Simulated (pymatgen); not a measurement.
# Replacing As by P in As₂O₃: what the powder lines tell

As₂O₃, monoclinic, space group P2₁ (No. 4); a = 8.827 Å, b = 4.612 Å, c = 8.923 Å and β = 105.6° (computed by DFT). Kinematic patterns for neutrons of 1.5402 Å, with 50 % of the As atoms replaced at random by P. Each pattern is scaled to its strongest line.

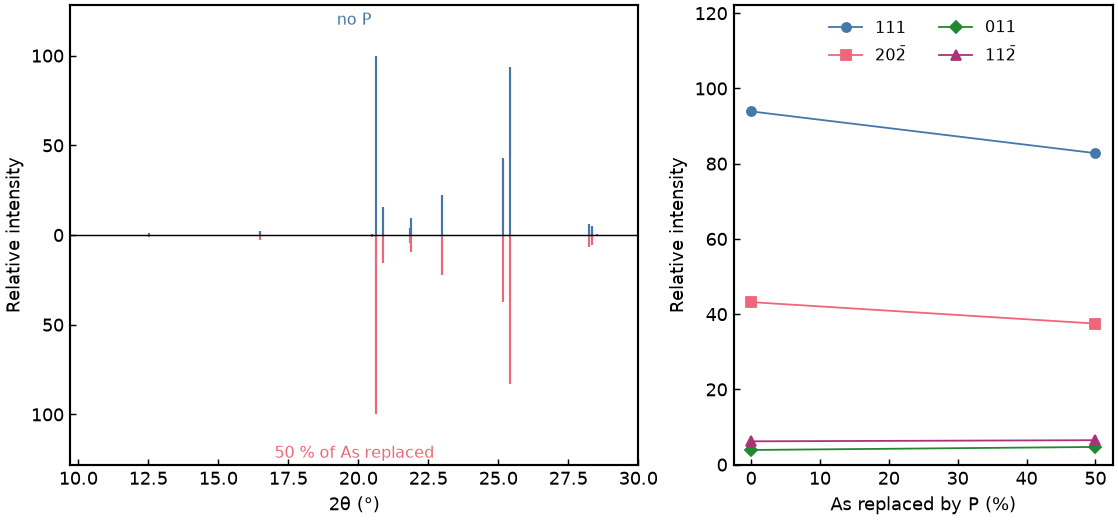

(111) at 25.43° changes most, from 94 % of the strongest line to 83 %. For neutrons As has a scattering length of 6.6 fm and P one of 5.1 fm, so the site's average goes to 5.9 fm. The cell was kept fixed, so the lines stay where they are; in a real solid solution the lattice constants would change too and shift them. The structure is taken as given: this run doesn't tell whether it is the form that the compound takes at room conditions.

Wall times of the underlying runs (pymatgen, neutron powder pattern, As2O3): 2 runs, 1.4 to 1.5 s each, on 1 thread of Arm Neoverse V1, shared host.
